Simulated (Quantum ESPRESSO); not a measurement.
# Band structure of TiO₂

Anatase (TiO₂) (space group I4₁/amd, No. 141); a = 3.784 Å and c = 9.515 Å. The plot shows bands calculated in Quantum ESPRESSO with the PBE functional (a plane-wave cutoff of 1034 eV). Dots are the computed points. Zero is the top of the valence band.

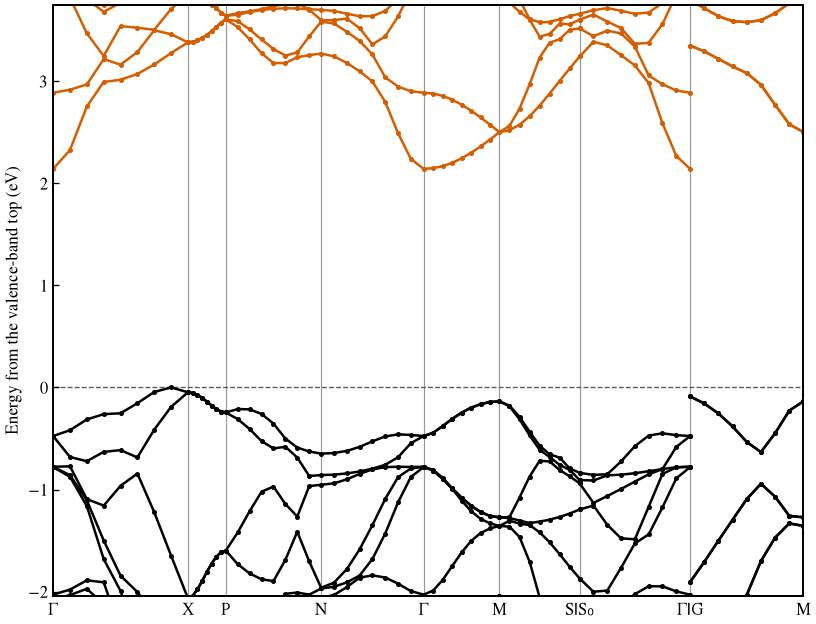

Along this path the valence-band top lies between X and Γ (about 13 % of the way from X) and the conduction-band bottom at Γ. The gap between them is 2.14 eV and indirect; the smallest vertical gap is 2.49 eV, between Γ and M (about 50 % of the way from Γ). PBE as a rule gives too small a gap, so the measured one is probably larger.

| point | highest filled (eV) | lowest empty (eV) | difference (eV) |
| --- | --- | --- | --- |
| Γ | −0.48 | 2.14 | 2.62 |
| X | −0.05 | 3.38 | 3.43 |
| P | −0.24 | 3.61 | 3.85 |
| N | −0.65 | 3.27 | 3.92 |
| M | −0.14 | 2.50 | 2.64 |
| S | −0.84 | 3.24 | 4.08 |
| S₀ | −0.84 | 3.24 | 4.08 |
| G | −0.09 | 3.35 | 3.44 |

Measured cost of this study's runs, whether or not they are used above (Quantum ESPRESSO's pw.x, PBE, TiO2, 6 atoms, cutoff 76 Ry), all on 8 MPI ranks of Intel Xeon Platinum 8375C at 2.90GHz (Ice Lake), shared host:

| run | k-mesh | wall time |
| --- | --- | --- |
| SCF | 8×8×8 | 1.9 min |
| bands at fixed density | – | 24 s |

Each time is that of one step. Some steps read the files of earlier runs, which need not all be listed here.

[This study's Quantum ESPRESSO runs used version 7.5.]
